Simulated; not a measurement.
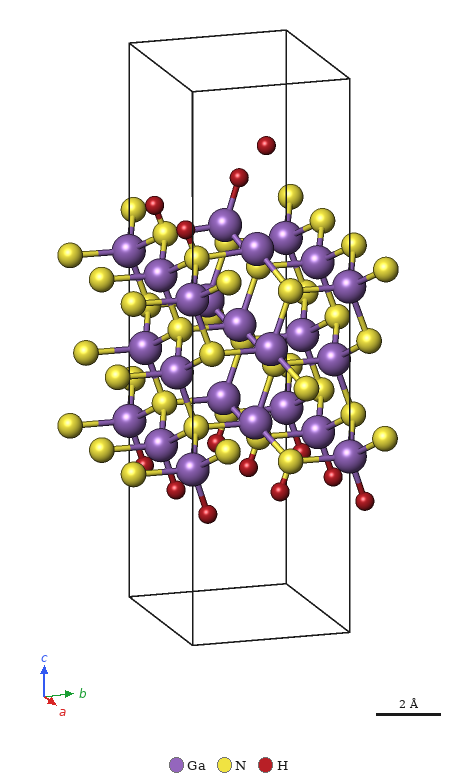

*The input geometry (ball-and-stick view of the cell of the calculation, with the vacuum cut short, seen slightly off an axis; bonded neighbours outside the cell are drawn too).*

# Ga3H2N3: single-point calculation (part 1 of 2)

- system: Ga3H2N3 (slab, 32 atoms in the cell)
- method: DFT PBE+D3(BJ), scalar-relativistic, plane waves, PAW, no spin polarisation

The structure derives from an entry of the Crystallography Open Database. It belongs to a series of runs on one base structure; here: the slab at its places in the relaxed adsorbed structure.

**The program's output**
```
Engine: dft, x86_64-unknown-linux-gnu
Pseudopotentials: kind: paw
Pseudopotential: Ga, paw, valence charge 13, recommended cutoff 420 eV (normal), Ga.paw
Pseudopotential: N, paw, valence charge 5, recommended cutoff 420 eV (normal), N.paw
Pseudopotential: H, paw, valence charge 1, recommended cutoff 420 eV (normal), H.paw
Functional definition: PBE
  parameter kappa = 0.804
  parameter beta = 0.06672455060314922
  exchange = pbe_x(kappa = kappa, mu = beta*pi^2/3)
  correlation = pbe_c(beta = beta)
Crystal: 32 atoms, lattice volume = 927.108 Å³
Basis set: ecut = 420 eV, 18185 PW (Γ), exchange–correlation on 90×72×384 points (8 copies of the dense FFT grid, shifted against one another)
Bands: 144, of which v1, the nominal top of the filled ones, is band 112 counted from 1 (111 counted from 0)
Symmetry: 1 space group operations
Space group: P1 (ITA 1), of the structure as read, at distance tolerance 9.8e-5 Å
k-points: 5 of 9 (time reversal used)
Non-local potential: Ga, projectors of the file, l = 0: 2, l = 1: 2, l = 2: 3, l = 3: 1
Non-local potential: N, projectors of the file, l = 0: 2, l = 1: 2, l = 2: 1
Non-local potential: H, projectors of the file, l = 0: 2, l = 1: 1
PAW form: soft (Blöchl's): semilocal exchange-correlation on the pseudo side does not see the compensation charge
PAW one-centre angular grid: Ga, 590 points (default); XC on 64 Gauss nodes
PAW one-centre angular grid: N, 110 points (default); XC on 64 Gauss nodes
PAW one-centre angular grid: H, 110 points (default); XC on 64 Gauss nodes
Initial density: superposition of atomic densities (neutral atoms: chi_scale 0, normalization atom), corrected by the library's trained network
Initial wavefunctions: pseudopotential atomic-orbital guess
Functional: x = pbe(κ = 0.804, μ = 0.2195149727645171), c = pbe(β = 0.06672455060314922)
SCF iter   1: F=—  HF=-50143.805392 eV  |F-HF|=—  |Δ(HF+E_count)|=         —  Δρ=8.10e-3  dr2=2.41e0  ethr=1.77e-3  p=-0.109 e·Å  D=-2.12e-2 V/Å  ΔV_dip=0.59 eV  dr2_dipole=3.53e-1  V_vac-E_F(+/−)=5.59/5.00 eV  ⟨swp⟩=6.4  Hψ=3012  notcnv=0  defer=93
efield: sawtooth ramp at fractional position 0.9641 (placed from the atoms, in the widest stretch of the axis that holds none; the zero of the levels goes with the place), width 0.0400; the density the first Hamiltonian is built on has a dipole p = -0.109 e·Å; the dipole correction subtracts the counter field D = -2.12e-2 V/Å, which shifts the + side's vacuum level by +0.59 eV against the − side's; the planar-averaged density in the ramp window peaks in size at 7.2e-6 e/Å³
preconditioner: auto → Resta (q_TF=auto, 2.153 Å⁻¹)  ε∞=2.3  [insulator: Δε(μ)=1.118 eV  Ē_g=16.184 eV  σ=0.050 eV  W_gap=1.00  n_scr=148 (ndim 8)  ℏωp=18.3 eV  f_vac=0.611  D(μ)=0.00/eV (n_scr^D=0)  ε∞_Penn≈2.3  vacuum switching on, ρ_ref=1.9e-2 e/Å³]
SCF iter   2: F=—  HF=-50145.136795 eV  |F-HF|=—  |Δ(HF+E_count)|=    1.33e0  Δρ=2.02e-2  dr2=1.37e1  ethr=1.07e-3  p=-0.671 e·Å  D=-1.31e-1 V/Å  ΔV_dip=3.65 eV  dr2_dipole=1.74e0  V_vac-E_F(+/−)=6.79/3.14 eV  ⟨swp⟩=3.0  Hψ=891  notcnv=0  defer=132  recentre
SCF iter   3: F=—  HF=-50143.549450 eV  |F-HF|=—  |Δ(HF+E_count)|=    1.59e0  Δρ=1.22e-3  dr2=4.19e-2  ethr=1.07e-3  p=-0.271 e·Å  D=-5.29e-2 V/Å  ΔV_dip=1.47 eV  dr2_dipole=2.88e-3  V_vac-E_F(+/−)=5.82/4.35 eV  ⟨swp⟩=2.8  Hψ=859  notcnv=0  defer=121
SCF iter   4: F=—  HF=-50143.546619 eV  |F-HF|=—  |Δ(HF+E_count)|=   2.83e-3  Δρ=6.86e-4  dr2=7.41e-3  ethr=1.87e-5  p=-0.288 e·Å  D=-5.63e-2 V/Å  ΔV_dip=1.57 eV  dr2_dipole=1.20e-4  V_vac-E_F(+/−)=5.83/4.26 eV  ⟨swp⟩=2.0  Hψ=1033  notcnv=0  defer=135
SCF iter   5: F=—  HF=-50143.547418 eV  |F-HF|=—  |Δ(HF+E_count)|=   7.98e-4  Δρ=4.02e-4  dr2=1.83e-3  ethr=3.31e-6  p=-0.291 e·Å  D=-5.69e-2 V/Å  ΔV_dip=1.58 eV  dr2_dipole=9.54e-6  V_vac-E_F(+/−)=5.82/4.24 eV  ⟨swp⟩=3.0  Hψ=1203  notcnv=0  defer=135
SCF iter   6: F=—  HF=-50143.547264 eV  |F-HF|=—  |Δ(HF+E_count)|=   1.53e-4  Δρ=1.21e-4  dr2=1.60e-4  ethr=8.18e-7  p=-0.292 e·Å  D=-5.70e-2 V/Å  ΔV_dip=1.59 eV  dr2_dipole=1.92e-6  V_vac-E_F(+/−)=5.82/4.23 eV  ⟨swp⟩=2.0  Hψ=1108  notcnv=0  defer=135
SCF iter   7: F=—  HF=-50143.547342 eV  |F-HF|=—  |Δ(HF+E_count)|=   7.75e-5  Δρ=3.80e-5  dr2=1.52e-5  ethr=7.13e-8  p=-0.292 e·Å  D=-5.69e-2 V/Å  ΔV_dip=1.58 eV  dr2_dipole=6.47e-7  V_vac-E_F(+/−)=5.82/4.23 eV  ⟨swp⟩=3.0  Hψ=1145  notcnv=0  defer=135
SCF iter   8: F=—  HF=-50143.547642 eV  |F-HF|=—  |Δ(HF+E_count)|=   3.00e-4  Δρ=1.83e-5  dr2=3.16e-6  ethr=6.77e-9  p=-0.292 e·Å  D=-5.69e-2 V/Å  ΔV_dip=1.59 eV  dr2_dipole=2.80e-8  V_vac-E_F(+/−)=5.82/4.23 eV  ⟨swp⟩=2.0  Hψ=1194  notcnv=0  defer=135
SCF iter   9: F=—  HF=-50143.547645 eV  |F-HF|=—  |Δ(HF+E_count)|=   2.77e-6  Δρ=7.25e-6  dr2=5.39e-7  ethr=1.41e-9  p=-0.292 e·Å  D=-5.70e-2 V/Å  ΔV_dip=1.59 eV  dr2_dipole=2.60e-8  V_vac-E_F(+/−)=5.82/4.23 eV  ⟨swp⟩=3.0  Hψ=1147  notcnv=0  defer=135
SCF iter  10: F=-50143.547645 eV  HF=-50143.547645 eV  |F-HF|=1.59e-8  |Δ(HF+E_count)|=   3.34e-7  Δρ=2.64e-6  dr2=6.28e-8  ethr=4.46e-11  p=-0.292 e·Å  D=-5.69e-2 V/Å  ΔV_dip=1.59 eV  dr2_dipole=1.11e-10  V_vac-E_F(+/−)=5.82/4.23 eV  ⟨swp⟩=23.0  Hψ=4934  notcnv=0
SCF 1 converged in 10 iterations: F = -50143.547645 eV  dr2 = 6.28e-8
  greatest PAW one-centre occupation: 0.995 electrons in one spin orbital (limit 2), on the Ga atom at site 4 (counted from 0), in its partial waves of l = 2
```

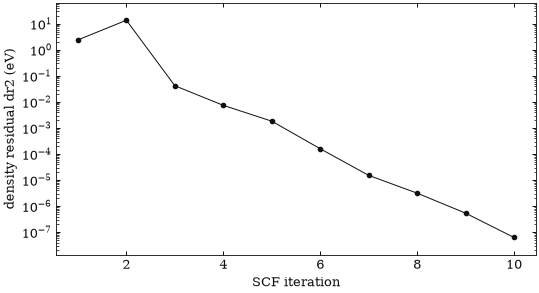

*Convergence of the self-consistent field: density residual dr2 against the SCF iteration.*

The residual comes down, with one marked jump up, by a factor of about 6, at step 2.

```
SCF converged after 10 iterations
Free energy (F): -50143.547645 eV
Harris-Foulkes:  -50143.547645 eV  (|F-HF|=1.59e-8)
Internal energy: -50143.547645 eV  (E = F + TS)
E sigma→0 (E₀):  -50143.547645 eV
Fermi energy:    0.058580 eV
Dipole field:    D = -0.056952 V/Å  (p = -0.291796 e·Å, saw-weighted, corrected)
Work function:   Φ+ = 5.8184 eV   Φ− = 4.2327 eV
Levels:          The Fermi level and band energies are counted from a zero that moves with the ramp; work functions are not
--- Per-component energies (eV) ---
  E_band       = -2541.876637
  E_kinetic    = 3067.046649
  E_local      = -327973.745729  (includes V_loc(G=0)·N_el)
  E_nonlocal   = 5698.787745
  E_hartree    = 161807.017919
  E_xc         = -1611.132444
  E_vxc        = -1693.270140  (∫ρ·V_xc dr)
  E_paw        = -25443.326856  (= ΣΔE_a)
  E_vpaw       = -5244.999242  (= ΣTr[D̂ρ^β])
  E_aug_tail   = -0.008875  (compensation charges beyond the density's cutoff)
  E_efield     = 0.008309  (sawtooth field / dipole correction)
  E_vefield    = -9.731022  (∫n·V_field dr)
  E_ewald      = 134316.816708
  E_disp       = -5.011072  (pairwise vdW)
  E_smearing   = -0.000000  (= −TS)
  E_closure    = -0.000000  (closes the sum)
  Σ components = -50143.547645   (vs F -50143.547645, Δ=0.00e0)
--- Forces (eV/Å), atoms counted from 1 ---
  atom   1  Ga     0.00326753     0.58926494    -0.94640702
  atom   2  Ga    -0.00331718     0.58864020    -0.94670544
  atom   3  N     -0.00126696    -0.04730372     0.53761762
  atom   4  N      0.00028849    -0.04783124     0.53584803
  atom   5  Ga     0.00045527    -0.52059099     0.00686809
  atom   6  Ga    -0.00427065    -0.53095013    -0.01763755
  atom   7  N      0.00123820    -0.13965321     0.63817590
  atom   8  N     -0.00004346    -0.13960524     0.64308325
  atom   9  Ga     0.00007585     0.16863705    -0.05285642
  atom  10  Ga     0.00164015     0.18704666    -0.04778320
  atom  11  N     -0.00296924    -0.04131491    -0.17014612
  atom  12  N     -0.01811755    -0.02406093    -0.13182904
  atom  13  Ga    -0.06224605    -0.03720305    -0.02866392
  atom  14  Ga     0.03854656    -0.04119957     0.02300535
  atom  15  N      0.00256424    -0.00512903    -0.02945647
  atom  16  N      0.00384590    -0.00167467    -0.04440568
  atom  17  Ga     0.14451960     0.08967641     0.09241649
  atom  18  Ga    -0.14435000     0.04092331     0.14021853
  atom  19  N     -0.31978837     0.02970976     0.11206786
  atom  20  N      0.22863939    -0.02352369     0.09440451
  atom  21  Ga     0.00159712     0.06544875     0.57136523
  atom  22  Ga    -0.39891832    -0.03857269     0.09412452
  atom  23  N      0.02603197    -0.08396801    -0.20010551
  atom  24  N      0.02861300     0.23300877     0.15428002
  atom  25  H     -0.00040341    -0.00036005    -0.00079588
  atom  26  H      0.00050934    -0.00030739    -0.00089049
  atom  27  H     -0.00277027    -0.00129855     0.00128834
  atom  28  H      0.00212071    -0.00104412     0.00111089
  atom  29  H     -0.08636820    -0.02105564    -0.20981213
  atom  30  H      0.59430008    -0.16597873    -1.02527042
  atom  31  H      0.01028737    -0.01352673     0.06665833
  atom  32  H     -0.04371463    -0.06619432     0.14019297
  max |Σ_I F_I| component: 3.94e-5 eV/Å
--- Band table (eV; the first three rows and the last of 5) ---
  k-point 0: bands = ["-17.6118", "-17.4518", "-17.1863", "-17.0465", "-16.9780", "-16.6105", "-16.5968", "-16.5730", "-16.5380", "-16.4999", "-16.4139", "-16.3721", "-15.1116", "-15.0716", "-15.0692", "-15.0664", "-15.0618", "-15.0385", "-15.0360", "-15.0344", "-15.0248", "-15.0181", "-15.0030", "-14.9994", "-14.9896", "-14.9781", "-14.9511", "-14.9481", "-14.9395", "-14.9333", "-14.9308", "-14.9101", "-14.9021", "-14.8919", "-14.8769", "-14.8729", "-14.8545", "-14.8431", "-14.8413", "-14.8379", "-14.8193", "-14.8137", "-14.8026", "-14.7927", "-14.7716", "-14.7532", "-14.7488", "-14.7382", "-14.7123", "-14.7025", "-14.6813", "-14.5773", "-14.5711", "-14.5559", "-14.5269", "-14.4969", "-14.4761", "-14.4245", "-14.4242", "-14.4154", "-14.3579", "-14.3405", "-14.2941", "-14.0496", "-14.0390", "-13.6062", "-13.6018", "-13.5643", "-13.2552", "-13.2397", "-12.8392", "-12.8076", "-8.3233", "-8.0936", "-8.0332", "-7.9707", "-7.8513", "-7.6538", "-7.4201", "-7.3538", "-7.2113", "-6.7428", "-6.7360", "-6.1853", "-6.1600", "-5.9238", "-5.7717", "-5.6755", "-5.6685", "-5.2837", "-5.2050", "-4.7464", "-4.6995", "-4.4219", "-4.1454", "-4.0855", "-3.5732", "-3.5666", "-3.5608", "-3.3975", "-3.2162", "-3.1292", "-2.9570", "-2.7657", "-2.5966", "-2.5798", "-2.4102", "-2.0679", "-1.9556", "-1.8755", "-1.7730", "-0.3844", "0.3749", "1.6090", "2.7341", "3.0854", "3.4840", "3.6798", "3.7387", "3.7662", "3.9502", "4.1787", "4.2555", "4.3680", "4.3855", "4.4496", "4.5909", "4.7793", "4.9433", "5.0239", "5.2473", "5.4785", "5.8780", "5.9387", "6.0460", "6.0980", "6.2001", "6.2122", "6.5001", "6.5674", "6.5860", "6.8918", "6.9414", "6.9960"]
  k-point 1: bands = ["-17.4750", "-17.3320", "-17.1567", "-16.9904", "-16.8700", "-16.6441", "-16.5567", "-16.5332", "-16.5239", "-16.4843", "-16.3991", "-16.3435", "-15.1107", "-15.0787", "-15.0610", "-15.0593", "-15.0517", "-15.0396", "-15.0314", "-15.0270", "-15.0172", "-15.0129", "-14.9993", "-14.9944", "-14.9899", "-14.9744", "-14.9705", "-14.9649", "-14.9590", "-14.9321", "-14.9274", "-14.9165", "-14.9039", "-14.8915", "-14.8813", "-14.8755", "-14.8719", "-14.8431", "-14.8374", "-14.8156", "-14.8109", "-14.7904", "-14.7877", "-14.7834", "-14.7737", "-14.7718", "-14.7621", "-14.7313", "-14.7120", "-14.7000", "-14.6573", "-14.5841", "-14.5615", "-14.5394", "-14.5377", "-14.5015", "-14.4745", "-14.4404", "-14.4226", "-14.4175", "-14.3519", "-14.3442", "-14.3104", "-14.1094", "-14.0849", "-14.0237", "-13.6671", "-13.6231", "-13.4872", "-13.4768", "-13.0752", "-13.0229", "-8.4929", "-8.2629", "-8.1831", "-8.1259", "-7.7621", "-7.6473", "-7.5055", "-7.4611", "-7.2229", "-7.0815", "-6.6909", "-6.6597", "-6.4506", "-5.8799", "-4.7985", "-4.7835", "-4.7148", "-4.5112", "-4.2780", "-4.2470", "-4.2271", "-4.0119", "-3.8715", "-3.7342", "-3.5936", "-3.5568", "-3.5127", "-3.3129", "-3.0183", "-3.0126", "-3.0044", "-2.8237", "-2.8207", "-2.7629", "-2.6463", "-2.4773", "-2.3660", "-2.1522", "-2.0596", "-0.2604", "0.7807", "2.2617", "2.5293", "2.6525", "3.0212", "3.0836", "3.2053", "3.5534", "3.7181", "3.7693", "3.8786", "4.1313", "4.2258", "4.5082", "5.0973", "5.1802", "5.4974", "5.5278", "5.6403", "5.7409", "5.8911", "5.9644", "6.1257", "6.2626", "6.3115", "6.3785", "6.4602", "6.5556", "6.6022", "6.6388", "6.7550", "6.8598"]
```

Timing: the PBE+D3(BJ) single point behind this (32 atoms in its input) took 8.7 s of wall time on 8 threads of Intel Xeon 6975P-C (Granite Rapids), with a peak memory of 3 GiB. Launch command: `dft run input.yaml --threads 8 --pin off --max-ram 20480MiB --backend cpu --events-out ev --progress --plain --runs-dir out`. The host was shared with other jobs. The program was a development build.
